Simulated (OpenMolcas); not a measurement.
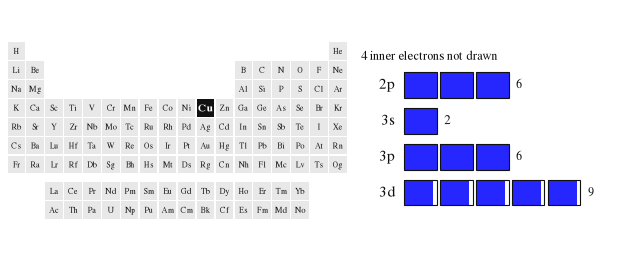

Fig. 1: Left, the place of copper in the periodic table; right, the outer shells of the leading configuration of the lowest level: a box for each of the 2l + 1 orbitals, shaded by the share of the shell that is filled, with the electron count at the right.

# Cu²⁺: multiconfigurational calculation

- system: Cu²⁺, among 8 point charges of −1.6 e at 1.66 Å, cube (Oh), whose field is part of the energies.
- method: state-averaged SS-CASPT2, IPEA shift 0.25, imaginary shift 0.1 hartree, closed shells 3s 3p correlated, active space 9 electrons in the shell 3d, basis ANO-RCC-VDZP, DKH2 scalar Hamiltonian, spin-orbit coupling by RASSI with atomic mean-field integrals (OpenMolcas)

### The input
```
&GATEWAY
Coord
1

Cu 0.0 0.0 0.0
Basis=ANO-RCC-VDZP
Group=XYZ
NoMove
AngMom=0.0 0.0 0.0
AMFI
XField
4 Angstrom 0
0.958401 0.958401 0.958401 -1.600000
0.958401 0.958401 -0.958401 -1.600000
0.958401 -0.958401 0.958401 -1.600000
0.958401 -0.958401 -0.958401 -1.600000
&SEWARD
&RASSCF
FileOrb=start.orb
Symmetry=1
Spin=2
nActEl=9 0 0
Inactive=3 6
Ras2=5 0
CIRoot=5 5 1
SDav=5
CIMx=300
Iter=120 100
PrWF=0.3
OrbListing=Nothing
MaxOrb=0
>>> COPY $Project.JobIph JOB001
&RASSI
NrOfJobIphs=1 5
1 2 3 4 5
IphNames
JOB001
EJob
SpinOrbit
DIPRint=1.0
SOCoupling=1000.0
Subsets=2
Property=9
'ANGMOM' 1 'ANGMOM' 2 'ANGMOM' 3 'MLTPL  1' 1 'MLTPL  1' 2 'MLTPL  1' 3
'AMFI' 1 'AMFI' 2 'AMFI' 3
SOProperty=3
'ANGMOM' 1 'ANGMOM' 2 'ANGMOM' 3
>>> COPY JOB001 $Project.JobIph
&CASPT2
Multistate=5 1 2 3 4 5
NoMult
Frozen=2 3
IPEA=0.25
Imaginary=0.1
MaxIter=60
WThr=0.0 0.3 0.05
PrWF=0.5
NoMix
```

The file start.orb holds starting orbitals from an earlier step. A driver script formed the levels outside the program, from RASSI's spin-orbit matrix and the CASPT2 energies (for multi-state variants, the effective Hamiltonian), averaged over the components of each term or state. The log and the time are those of the CASPT2 step.

Command:
```bash
OMP_NUM_THREADS=1 MOLCAS_MEM=1689 MOLCAS_PROJECT=a pymolcas a.inp > a.log  # once for each step of the input, in one work folder
```

### Log (extracts)
```
--- CASPT2 ---
Orbital specifications:
      -----------------------

      Symmetry species                           1   2
                                                ag  au
      Frozen orbitals                            2   3
      Inactive orbitals                          1   3
      Active orbitals                            5   0
      Secondary orbitals                         7  13
      Deleted orbitals                           0   0
      Number of basis functions                 15  19
Type of calculation                        SS-CASPT2
      Fock operator                              state-specific
      IPEA shift                                 0.25
      Real shift                                 0.00
      Imaginary shift                            0.10
      The input orbitals will be transformed to quasi-canonical
Reference energy:       -1660.4114954677
      E2 (Non-variational):      -0.5343460297
      Shift correction:          -0.0001724718
      E2 (Variational):          -0.5345185015
      Total energy:           -1660.9460139692
      Residual norm:              0.0000005343
      Reference weight:           0.92878
      Contributions to the CASPT2 correlation energy
      Active & Virtual Only:         -0.3078979890
      One Inactive Excited:          -0.1765732629
      Two Inactive Excited:          -0.0498747778
Reference energy:       -1660.4114954677
      E2 (Non-variational):      -0.5343502668
      Shift correction:          -0.0001721437
      E2 (Variational):          -0.5345224106
      Total energy:           -1660.9460178783
      Residual norm:              0.0000005681
      Reference weight:           0.92878
      Contributions to the CASPT2 correlation energy
      Active & Virtual Only:         -0.3079007409
      One Inactive Excited:          -0.1765747801
      Two Inactive Excited:          -0.0498747458
::    CASPT2 Root  1     Total energy:  -1660.94601397
::    CASPT2 Root  2     Total energy:  -1660.94601788
::    CASPT2 Root  3     Total energy:  -1660.94601396
::    CASPT2 Root  4     Total energy:  -1660.91525175
::    CASPT2 Root  5     Total energy:  -1660.91525175
```

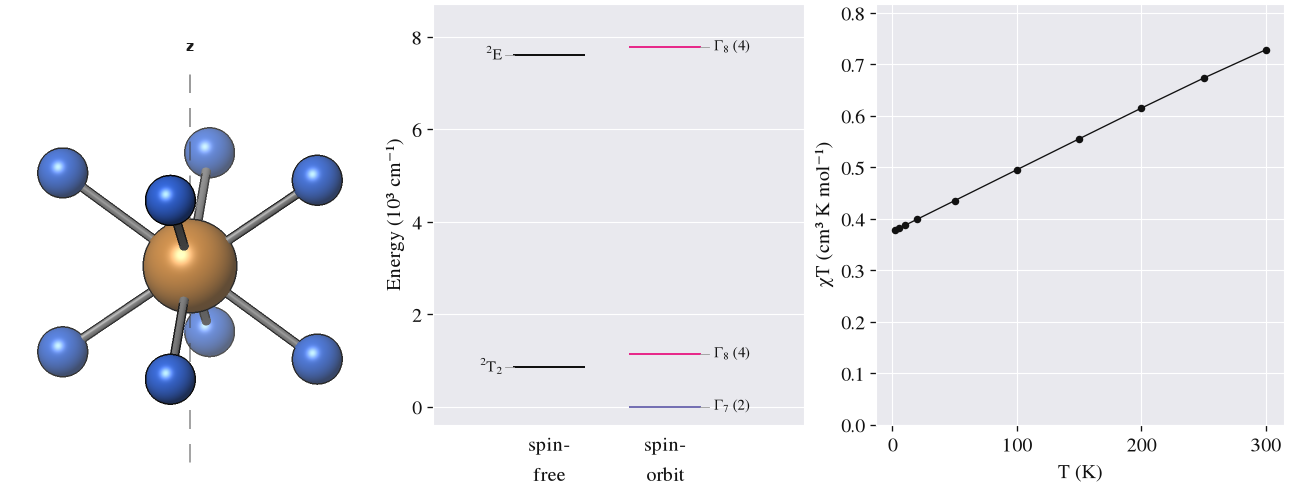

Fig. 2: Cu²⁺ (3d⁹) among 8 point charges of −1.6 e at 1.66 Å, arranged as: cube (Oh), with its levels and susceptibility. Labels give the representation in O, Td, D4 or D3 as the site allows (double group for half-integer spin) where it could be assigned and, in brackets, the degeneracy; spin-free states, where drawn, share the zero of the spin-orbit levels. Powder susceptibility by Van Vleck's formula. The ground level is Γ₇, a Kramers doublet, 100 % from states of spin multiplicity 2. Its principal g values are 2.00, 2.00 and 2.00, isotropic. The next level lies at 1,130 cm⁻¹ (Γ₈). The lowest spin-free state is ²T₂, from the free-ion D term; of the same spin there follows at 6,750 cm⁻¹ (²E) above it. A ligand-field fit to the spin-free states gives |10Dq| = 6,750 cm⁻¹. χT is 0.378 cm³ K mol⁻¹ at 2 K and 0.728 at 300 K, an effective moment of 2.41 μB.

### Summary

- outcome: converged
- energy of the lowest spin-free term: −1660.94602 hartree
- energy of the lowest spin-orbit level: −1660.94995 hartree
- CASPT2 correlation energy: −0.5345 hartree
- largest spread among components of a term: 0.9 cm⁻¹
- lowest reference weight: 0.929
- hardware: 1 thread of Arm Neoverse V2, 24 GiB of memory available, shared host

### Notes

Limits: point charges lack covalency, field too small at true ligand charges.

Timing: the OpenMolcas run behind this needed 0.47 s on one thread of Arm Neoverse V2. The machine was shared with other jobs, which can slow a run.
